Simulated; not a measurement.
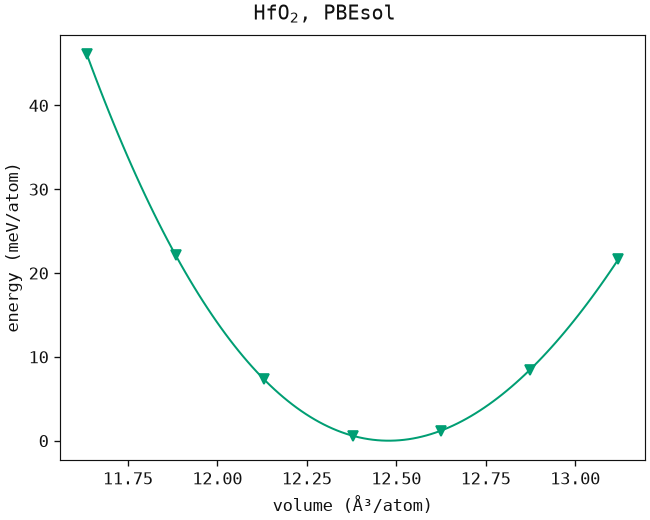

The figure shows the energy against volume for HfO₂, space group P4_2/mnm (No. 136).

Starting cell:
```
Hf O
1.0
     4.81353    0.00000    0.00000
     0.00000    4.81353    0.00000
     0.00000    0.00000    3.20542
Hf O
2 4
Direct
  0.50000 0.50000 0.50000
  0.00000 0.00000 0.00000
  0.80504 0.19496 0.50000
  0.69496 0.69496 0.00000
  0.30504 0.30504 0.00000
  0.19496 0.80504 0.50000
```

Calculation: all-electron LAPW DFT, no spin polarisation; energies at scaled volumes of the given cell, shape and fractions fixed, counted from the fit's minimum, third-order Birch-Murnaghan fit. Level: PBEsol.

| setting | value |
| --- | --- |
| k mesh | 6×6×8 |
| occupations | Fermi–Dirac |
| smearing width | 0.05 eV |
| potentials | all electron LAPW, scalar relativistic |
| program settings | basis error eV/atom 0.001 |

Give the fitted equation-of-state parameters.

Answer. A third-order Birch–Murnaghan fit gives V0 = 12.48 Å³/atom, B0 = 229 GPa and B′ = 4.2.

Note: shape and atomic fractions are frozen while scaling, which makes layered, chain and framework solids too stiff.

The computed values:

```csv
volume (Å³/atom),energy (meV/atom)
11.64,46.09
11.88,22.19
12.13,7.32
12.38,0.59
12.63,1.20
12.87,8.43
13.12,21.63
```

Run time: the PBEsol equation of state behind this (6 atoms in its input) needed 3.2 min of wall time on 4 threads of Intel Xeon Platinum 8488C (Sapphire Rapids). The host was shared, so the time is rough. The program was a development build.
